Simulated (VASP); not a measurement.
# H on the Cu site in a supercell of Cu2O (Cuprite), part 4 of 10

Aim: the formation energy and local structure of H on the Cu site in Cu2O (Cuprite). The start is a cell from a database of measured crystal structures.

VASP 6.6.1, plane waves and PAW; the level of theory is named at each step.

So far. Step 2 (Relaxing the host crystal): The run ended after 3 ionic steps, 0.034 eV below its first step, once forces and stress met EDIFFG = -0.02.

The database entry behind the starting cell differs from later determinations by our own check (0.1 to 0.3 % short, probably kX units), so it need not match the best structure at ambient conditions.

## (4) The perfect supercell

Level of this step: PBE, no spin polarisation; plane waves and PAW (Cu, O) (VASP).

System of this step: Cu2O (Cuprite). Symmetry: Pn-3m, No. 224, cubic system. The conventional cell has a = 4.309 Å, b = 4.309 Å, c = 4.309 Å, α = 90.00°, β = 90.00°, γ = 90.00°. Nearest to Cu lie 2 O at 1.87 Å. Nearest to O lie 4 Cu at 1.87 Å. Farther neighbours and most contacts between anions are not listed.

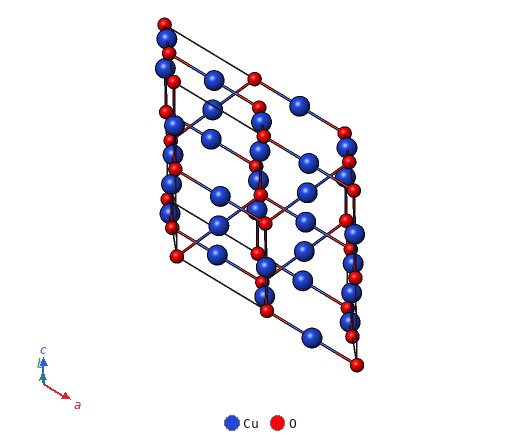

The cell of this step (copper blue, oxygen red). Some periodic images of atoms are drawn too.

The same cell, mesh and cutoff without the defect give the energy to subtract and, in a gapped host, the band edges to count from, so that most errors cancel.

The input, INCAR:

```
SYSTEM = Cu2O
PREC = Normal
ENCUT = 400
EDIFF = 1E-05
NELM = 120
ISMEAR = 0
SIGMA = 0.05
LREAL = Auto
ALGO = Fast
GGA = PE
NBANDS = 138
LORBIT = 11
LWAVE = .FALSE.
LCHARG = .FALSE.
NCORE = 4
```

The input, POSCAR:

```
Cu2O
1.0
   -4.3088677702      4.3088677702      4.3088677702
    4.3088677702     -4.3088677702      4.3088677702
    4.3088677702      4.3088677702     -4.3088677702
Cu O
16 8
Direct
    0.5000000000      0.7500000000      0.5000000000
    0.0000000000      0.2500000000      0.5000000000
    0.0000000000      0.7500000000      0.0000000000
    0.5000000000      0.2500000000      0.0000000000
    0.5000000000      0.5000000000      0.7500000000
    0.0000000000      0.0000000000      0.7500000000
    0.0000000000      0.5000000000      0.2500000000
    0.5000000000      0.0000000000      0.2500000000
    0.7500000000      0.5000000000      0.5000000000
    0.2500000000      0.0000000000      0.5000000000
    0.2500000000      0.5000000000      0.0000000000
    0.7500000000      0.0000000000      0.0000000000
    0.2500000000      0.2500000000      0.2500000000
    0.7500000000      0.7500000000      0.2500000000
    0.7500000000      0.2500000000      0.7500000000
    0.2500000000      0.7500000000      0.7500000000
    0.5000000000      0.5000000000      0.5000000000
    0.0000000000      0.0000000000      0.5000000000
    0.0000000000      0.5000000000      0.0000000000
    0.5000000000      0.0000000000      0.0000000000
    0.0000000000      0.0000000000      0.0000000000
    0.5000000000      0.5000000000      0.0000000000
    0.5000000000      0.0000000000      0.5000000000
    0.0000000000      0.5000000000      0.5000000000
```

The input, KPOINTS:

```
Automatic mesh
0
Gamma
2 2 2
0 0 0
```

The projector-augmented-wave data sets are Cu and O (PBE family, release 64).

Launch:

```
> mpirun -np 4 vasp_std
```

The log of the run:

```text
[banner, memory and clock lines left out]
running    4 mpi-ranks, on    1 nodes
 distrk:  each k-point on    4 cores,    1 groups
 distr:  one band on    4 cores,    1 groups

 POSCAR found type information on POSCAR CuO
 POSCAR found :  2 types and      24 ions
 LDA part: xc-table for (Slater+PW92), standard interpolation
 POSCAR, INCAR and KPOINTS ok, starting setup
 FFT: planning ... GRIDC
 FFT: planning ... GRID_SOFT
 FFT: planning ... GRID
 WAVECAR not read
 entering main loop
       N       E                     dE             d eps       ncg     rms          rms(c)
DAV:   1     0.260688627112E+04    0.26069E+04   -0.77569E+04   828   0.210E+03
DAV:   2     0.541789378680E+03   -0.20651E+04   -0.19587E+04   828   0.538E+02
DAV:   3    -0.321200908564E+02   -0.57391E+03   -0.52969E+03   966   0.277E+02
DAV:   4    -0.128358180281E+03   -0.96238E+02   -0.89921E+02  1262   0.120E+02
DAV:   5    -0.132946434222E+03   -0.45883E+01   -0.44921E+01  1160   0.346E+01    0.358E+01
RMM:   6    -0.119095255019E+03    0.13851E+02   -0.19570E+02   948   0.862E+01    0.236E+01
RMM:   7    -0.109223861547E+03    0.98714E+01   -0.63775E+01   913   0.513E+01    0.667E+00
RMM:   8    -0.109301994740E+03   -0.78133E-01   -0.40227E+00  1001   0.467E+00    0.448E+00
RMM:   9    -0.109523235191E+03   -0.22124E+00   -0.33081E+00  1014   0.753E+00    0.421E+00
RMM:  10    -0.109130311949E+03    0.39292E+00   -0.10832E+00   954   0.494E+00    0.289E-01
RMM:  11    -0.109150165846E+03   -0.19854E-01   -0.20023E-01  1218   0.125E+00    0.485E-01
RMM:  12    -0.109145208971E+03    0.49569E-02   -0.20716E-02  1092   0.414E-01    0.726E-02
RMM:  13    -0.109145247226E+03   -0.38255E-04   -0.19111E-03  1052   0.148E-01    0.194E-02
RMM:  14    -0.109145328094E+03   -0.80868E-04   -0.47151E-04  1065   0.648E-02    0.548E-02
RMM:  15    -0.109145269658E+03    0.58436E-04   -0.21554E-04   890   0.463E-02    0.498E-03
RMM:  16    -0.109145273160E+03   -0.35025E-05   -0.33767E-05   659   0.258E-02
   1 F= -.10914527E+03 E0= -.10914527E+03  d E =-.453477E-10
```

Wall time 52 s (4 MPI ranks of AMD EPYC 7R43, shared host); peak memory 0.51 GiB; 3.4 min of CPU time.

OUTCAR, selected parts (step 4):

```text
  LATTYP: Found a body centered cubic cell.
 ALAT       =     8.6177355404

 Found      3 irreducible k-points:

   k-points           NKPTS =      3   k-points in BZ     NKDIM =      3   number of bands    NBANDS=    138

   dimension x,y,z NGX =    40 NGY =   40 NGZ =   40
   dimension x,y,z NGXF=    80 NGYF=   80 NGZF=   80

   ENCUT  =  400.0 eV  29.40 Ry    5.42 a.u.  12.17 12.17 12.17*2*pi/ulx,y,z

   NELECT =     224.0000    total number of electrons

 E-fermi :   4.6270

 k-point     1 :       0.0000    0.0000    0.0000
  band No.  band energies     occupation
    ...
    108       3.7811      2.00000
    109       3.7811      2.00000
    110       4.4058      2.00000
    111       4.4058      2.00000
    112       4.4058      2.00000
    113       4.8478      0.00000
    114       5.7635      0.00000
    115       5.7635      0.00000
    116       6.2977      0.00000
    117       6.2977      0.00000
    ...

 k-point     2 :       0.5000    0.0000    0.0000
  band No.  band energies     occupation
    ...
    108       3.8635      2.00000
    109       3.8659      2.00000
    110       3.8659      2.00000
    111       4.1400      2.00000
    112       4.1400      2.00000
    113       5.7828      0.00000
    114       5.7828      0.00000
    115       6.6705      0.00000
    116       6.6705      0.00000
    117       6.9657      0.00000
    ...

  Total       -5.5569098     -5.5569098     -5.5569098      0.0000000     -0.0000000      0.0000000
  in kB      -27.8223901    -27.8223901    -27.8223901      0.0000000     -0.0000000      0.0000000
  external PRESSURE =     -27.8223901 kB  Pullay stress =       0.0000000 kB

  energy-cutoff  :      400.00
  volume of cell :      320.00
      direct lattice vectors                 reciprocal lattice vectors
    -4.308867770  4.308867770  4.308867770     0.000000000  0.116039764  0.116039764
     4.308867770 -4.308867770  4.308867770     0.116039764  0.000000000  0.116039764
     4.308867770  4.308867770 -4.308867770     0.116039764  0.116039764  0.000000000

 POSITION                                       TOTAL-FORCE (eV/Angst)
 -----------------------------------------------------------------------------------
      3.23165      1.07722      3.23165         0.000000     -0.000000      0.000000
      3.23165      1.07722     -1.07722         0.000000     -0.000000      0.000000
      3.23165     -3.23165      3.23165         0.000000     -0.000000      0.000000
     -1.07722      1.07722      3.23165         0.000000     -0.000000      0.000000
      3.23165      3.23165      1.07722         0.000000     -0.000000      0.000000
      3.23165      3.23165     -3.23165         0.000000     -0.000000      0.000000
      3.23165     -1.07722      1.07722         0.000000     -0.000000      0.000000
     -1.07722      3.23165      1.07722         0.000000     -0.000000      0.000000
      1.07722      3.23165      3.23165         0.000000     -0.000000      0.000000
      1.07722      3.23165     -1.07722         0.000000     -0.000000      0.000000
      1.07722     -1.07722      3.23165         0.000000     -0.000000      0.000000
     -3.23165      3.23165      3.23165         0.000000     -0.000000      0.000000
      1.07722      1.07722      1.07722         0.000000     -0.000000      0.000000
      1.07722      1.07722      5.38608         0.000000     -0.000000      0.000000
      1.07722      5.38608      1.07722         0.000000     -0.000000      0.000000
      5.38608      1.07722      1.07722         0.000000     -0.000000      0.000000
      2.15443      2.15443      2.15443        -0.000000      0.000000      0.000000
      2.15443      2.15443     -2.15443        -0.000000     -0.000000      0.000000
      2.15443     -2.15443      2.15443        -0.000000     -0.000000      0.000000
     -2.15443      2.15443      2.15443        -0.000000     -0.000000     -0.000000
      0.00000      0.00000      0.00000         0.000000      0.000000     -0.000000
      0.00000      0.00000      4.30887         0.000000     -0.000000     -0.000000
      0.00000      4.30887      0.00000         0.000000      0.000000      0.000000
      4.30887      0.00000      0.00000         0.000000      0.000000      0.000000
 -----------------------------------------------------------------------------------
    total drift:                               -0.000000     -0.000000      0.000000

  FREE ENERGIE OF THE ION-ELECTRON SYSTEM (eV)
  ---------------------------------------------------
  free  energy   TOTEN  =      -109.1452731600 eV

  energy  without entropy=     -109.1452731599  energy(sigma->0) =     -109.14527316

 total charge
# of ion       s       p       d       tot
------------------------------------------
    1        0.414   0.304   9.224   9.942
    2        0.414   0.304   9.224   9.942
    3        0.414   0.304   9.224   9.942
    4        0.414   0.304   9.224   9.942
    5        0.414   0.304   9.224   9.942
    6        0.414   0.304   9.224   9.942
    7        0.414   0.304   9.224   9.942
    8        0.414   0.304   9.224   9.942
    9        0.414   0.304   9.224   9.942
   10        0.414   0.304   9.224   9.942
   11        0.414   0.304   9.224   9.942
   12        0.414   0.304   9.224   9.942
   13        0.414   0.304   9.224   9.942
   14        0.414   0.304   9.224   9.942
   15        0.414   0.304   9.224   9.942
   16        0.414   0.304   9.224   9.942
   17        1.570   3.480   0.000   5.050
   18        1.570   3.480   0.000   5.050
   19        1.570   3.480   0.000   5.050
   20        1.570   3.480   0.000   5.050
   21        1.570   3.480   0.000   5.050
   22        1.570   3.480   0.000   5.050
   23        1.570   3.480   0.000   5.050
   24        1.570   3.480   0.000   5.050
--------------------------------------------------
tot         19.181  32.697 147.590 199.468

[... 2 parts as in an earlier step ...]

[... 4 further parts left out ...]
```

Numbers from this step:

```
electronic cycles   : 16
electrons           : 224
free energy (TOTEN) : -109.1453 eV
Fermi energy        : 4.627 eV
```

No direct gap is given, since this cell folds other wave vectors onto the zone centre.

At this cutoff and mesh the cell shows a pressure of -2.8 GPa, where the relaxation had removed it: an error of the smaller basis, which host and defect cells share.

The perfect cell has a gap of 0.44 eV on this mesh, with its valence-band top at 4.406 eV, and charged states follow.

## (5) Relaxing the atoms

This step: PBE; plane waves and PAW (H) (VASP 6.6.1).

System of this step: H2. The cell holds 2 atoms: 2 H. Cell: a = 11.000 Å, b = 11.500 Å, c = 13.000 Å, α = 90.0°, β = 90.0°, γ = 90.0°. Vacuum lies along a, b and c.

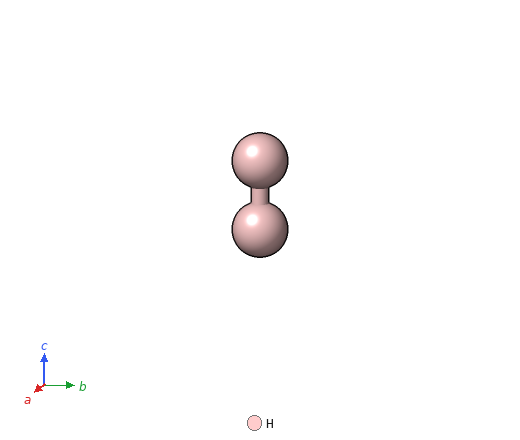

The cell of this step (hydrogen pink).

The reference for H is the H2 molecule, relaxed in a box at the cutoff of the large cell.

The input, INCAR:

```
SYSTEM = H
PREC = Normal
ENCUT = 400
EDIFF = 1E-05
NELM = 120
ISMEAR = 0
SIGMA = 0.01
LREAL = Auto
ALGO = Fast
GGA = PE
NBANDS = 7
LORBIT = 11
LWAVE = .FALSE.
LCHARG = .FALSE.
NCORE = 4
IBRION = 2
NSW = 20
ISIF = 2
EDIFFG = -0.03
POTIM = 0.4
MAXMIX = 40
ISYM = 0
```

The input, POSCAR:

```
H
1.0
   11.0000000000      0.0000000000      0.0000000000
    0.0000000000     11.5000000000      0.0000000000
    0.0000000000      0.0000000000     13.0000000000
H
2
Direct
    0.5000000000      0.5000000000      0.4715384600
    0.5000000000      0.5000000000      0.5284615400
```

The input, KPOINTS:

```
Automatic mesh
0
Gamma
1 1 1
0 0 0
```

Potentials, in the order of the species: H (PBE family, release 64).

Launch:

```
> mpirun -np 4 vasp_gam
```

The log of the run:

```text
[banner, memory and clock lines left out]
running    4 mpi-ranks, on    1 nodes
 distrk:  each k-point on    4 cores,    1 groups
 distr:  one band on    4 cores,    1 groups

 POSCAR found type information on POSCAR H
 POSCAR found :  1 types and       2 ions
|                                                                             |
|               ----> ADVICE to this user running VASP <----                  |
|                                                                             |
|     You have a (more or less) 'small supercell' and for smaller cells       |
|     it is recommended to use the reciprocal-space projection scheme!        |
|     The real-space optimization is not efficient for small cells and it     |
|     is also less accurate ...                                               |
|     Therefore, set LREAL=.FALSE. in the INCAR file.                         |
|                                                                             |

 LDA part: xc-table for (Slater+PW92), standard interpolation
 POSCAR, INCAR and KPOINTS ok, starting setup
 FFT: planning ... GRIDC
 FFT: planning ... GRID_SOFT
 FFT: planning ... GRID
 WAVECAR not read
 entering main loop
       N       E                     dE             d eps       ncg     rms          rms(c)
DAV:   1     0.207141137762E+01    0.20714E+01   -0.44196E+02    14   0.116E+02
DAV:   2    -0.680169126833E+01   -0.88731E+01   -0.88731E+01    14   0.347E+01
DAV:   3    -0.745873331615E+01   -0.65704E+00   -0.65704E+00    28   0.131E+01
DAV:   4    -0.745898763770E+01   -0.25432E-03   -0.25432E-03    14   0.279E-01
DAV:   5    -0.745898830428E+01   -0.66659E-06   -0.66659E-06    14   0.180E-02    0.454E+00
RMM:   6    -0.700123670442E+01    0.45775E+00   -0.15904E-01    14   0.146E+00    0.253E+00
RMM:   7    -0.675092596954E+01    0.25031E+00   -0.47651E-01    14   0.266E+00    0.342E-01
RMM:   8    -0.675903106216E+01   -0.81051E-02   -0.15772E-02    14   0.607E-01    0.371E-01
RMM:   9    -0.675151651573E+01    0.75145E-02   -0.84120E-03    14   0.399E-01    0.709E-02
RMM:  10    -0.675518963995E+01   -0.36731E-02   -0.43549E-03    14   0.266E-01    0.650E-02
RMM:  11    -0.675545224731E+01   -0.26261E-03   -0.31106E-04    14   0.908E-02    0.493E-02
RMM:  12    -0.675697995390E+01   -0.15277E-02   -0.58516E-04    14   0.863E-02    0.317E-02
RMM:  13    -0.675709614273E+01   -0.11619E-03   -0.20117E-05    14   0.188E-02    0.950E-03
RMM:  14    -0.675734175208E+01   -0.24561E-03   -0.34481E-05    14   0.216E-02    0.107E-02
RMM:  15    -0.675735649614E+01   -0.14744E-04   -0.37129E-06    13   0.705E-03    0.820E-04
RMM:  16    -0.675740158311E+01   -0.45087E-04   -0.20835E-06    13   0.538E-03    0.308E-03
RMM:  17    -0.675740461927E+01   -0.30362E-05   -0.26514E-07    13   0.194E-03
   1 F= -.67574046E+01 E0= -.67574046E+01  d E =-.675740E+01
 curvature:   0.00 expect dE= 0.000E+00 dE for cont linesearch  0.000E+00
 trial: gam= 0.00000 g(F)=  0.115E-01 g(S)=  0.000E+00 ort = 0.000E+00 (trialstep = 0.100E+01)
 search vector abs. value=  0.115E-01
 bond charge predicted
       N       E                     dE             d eps       ncg     rms          rms(c)
DAV:   1    -0.675496550758E+01    0.24361E-02   -0.26401E-01    14   0.276E+00    0.251E-01
RMM:   2    -0.675447443774E+01    0.49107E-03   -0.56498E-04    14   0.166E-01    0.210E-01
RMM:   3    -0.675363698295E+01    0.83745E-03   -0.32088E-03    14   0.198E-01    0.910E-03
RMM:   4    -0.675368183996E+01   -0.44857E-04   -0.15521E-04    14   0.635E-02    0.215E-03
RMM:   5    -0.675370889967E+01   -0.27060E-04   -0.18760E-05    14   0.226E-02    0.226E-03
RMM:   6    -0.675371955719E+01   -0.10658E-04   -0.23408E-06    13   0.743E-03    0.812E-04
RMM:   7    -0.675372307032E+01   -0.35131E-05   -0.11242E-06    13   0.485E-03
   2 F= -.67537231E+01 E0= -.67537231E+01  d E =0.368155E-02
 trial-energy change:    0.003682  1 .order    0.003221   -0.011478    0.017919
 step:   0.3685(harm=  0.3904)  dis= 0.00548  next Energy=    -6.759497 (dE=-0.209E-02)
 bond charge predicted
       N       E                     dE             d eps       ncg     rms          rms(c)
DAV:   1    -0.675996747052E+01   -0.62479E-02   -0.10345E-01    14   0.172E+00    0.154E-01
RMM:   2    -0.675949441322E+01    0.47306E-03   -0.13300E-03    14   0.146E-01    0.608E-03
RMM:   3    -0.675950419000E+01   -0.97768E-05   -0.51649E-05    14   0.356E-02
   3 F= -.67595042E+01 E0= -.67595042E+01  d E =-.209957E-02
 curvature:  -0.19 expect dE=-0.327E-06 dE for cont linesearch -0.327E-06
 trial: gam= 0.00000 g(F)=  0.168E-05 g(S)=  0.000E+00 ort =-0.139E-03 (trialstep = 0.874E+00)
 search vector abs. value=  0.168E-05
 reached required accuracy - stopping structural energy minimisation
```

The job ended after 12 s (4 MPI ranks; peak memory 0.69 GiB; 44 s of CPU time).

From OUTCAR (step 5):

```text
   k-points           NKPTS =      1   k-points in BZ     NKDIM =      1   number of bands    NBANDS=      7

   ENCUT  =  400.0 eV  29.40 Ry    5.42 a.u.  17.94 18.75 21.20*2*pi/ulx,y,z

   NELECT =       2.0000    total number of electrons

 E-fermi : -10.2408

 k-point     1 :       0.0000    0.0000    0.0000
  band No.  band energies     occupation
      1     -10.3078      2.00000
      2      -0.1315      0.00000
      3       0.2289      0.00000
      4       0.7739      0.00000
      5       0.7759      0.00000
      6       0.8454      0.00000
    ...

  Total       -0.1194365     -0.1172022     -0.1538624     -0.0000000      0.0000000      0.0000000
  in kB       -0.1163627     -0.1141859     -0.1499026     -0.0000000      0.0000000      0.0000000
  external PRESSURE =      -0.1268171 kB  Pullay stress =       0.0000000 kB

 POSITION                                       TOTAL-FORCE (eV/Angst)
 -----------------------------------------------------------------------------------
      5.50000      5.75000      6.12452        -0.000000      0.000000      0.004661
      5.50000      5.75000      6.87548         0.000000     -0.000000     -0.004661
 -----------------------------------------------------------------------------------
    total drift:                                0.000000      0.000000      0.000001

  FREE ENERGIE OF THE ION-ELECTRON SYSTEM (eV)
  ---------------------------------------------------
  free  energy   TOTEN  =        -6.7595041900 eV

  energy  without entropy=       -6.7595041900  energy(sigma->0) =       -6.75950419

[... 1 part as in an earlier step ...]

[... 7 further parts left out ...]
```

CONTCAR:

```
H
   1.00000000000000
    11.0000000000000000    0.0000000000000000    0.0000000000000000
     0.0000000000000000   11.5000000000000000    0.0000000000000000
     0.0000000000000000    0.0000000000000000   13.0000000000000000
  H
     2
Direct
     0.4999999999992372    0.5000000000046707    0.4711165471221596
     0.5000000000007628    0.4999999999953293    0.5288834528778404
```

Step by step:

```
step  energy less that of the first step (eV)  largest force (eV/Å)
   1                                   0.0000                0.3856
   2                                   0.0037                0.6020
   3                                  -0.0021                0.0047
```

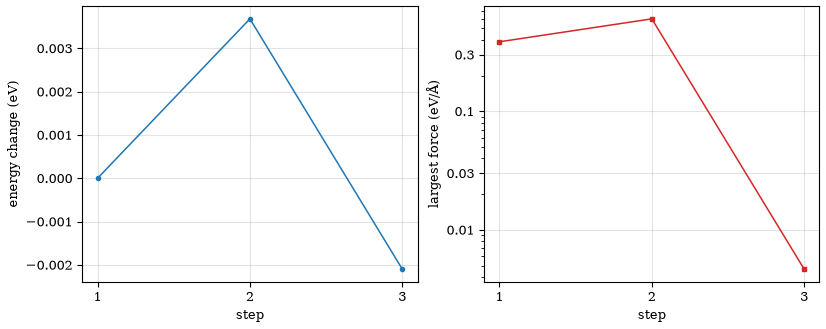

Energy and largest force along the relaxation.

Final coordinates:

```xyz
2
Lattice="11.0000 0.0000 0.0000 0.0000 11.5000 0.0000 0.0000 0.0000 13.0000" Properties=species:S:1:pos:R:3
H     5.5000    5.7500    6.1245
H     5.5000    5.7500    6.8755
```

This step gave:

```yaml
electronic_cycles: 27
electrons: 2
free_energy_toten: -6.760 eV
gap_between_the_highest_filled_and_lowest_empty_level: 10.18 eV
```

The run ended after 3 ionic steps, 0.002 eV below its first step, once the forces on the free atoms met EDIFFG = -0.03.

Energy at zero smearing: -6.75950 eV.

[end of part 4 of 10]

[Lines on the potential files, build, host, timing and source positions are cut from VASP's logs without a mark.]

[Logs are printed without paths, hosts, clocks, repeated set-up lines and the standing remarks that a program may print on its own settings, such as how far it seeks lower states.]

[Hosts, paths, dates, database ids (printed as entryN), source tags and the programs' standing remarks are cut or masked in the printed files.]

[Runs that stopped without an error message from VASP are left out.]

[In band tables of VASP the shares of atoms and orbitals are scaled to a sum of 1 inside the atoms' spheres.]
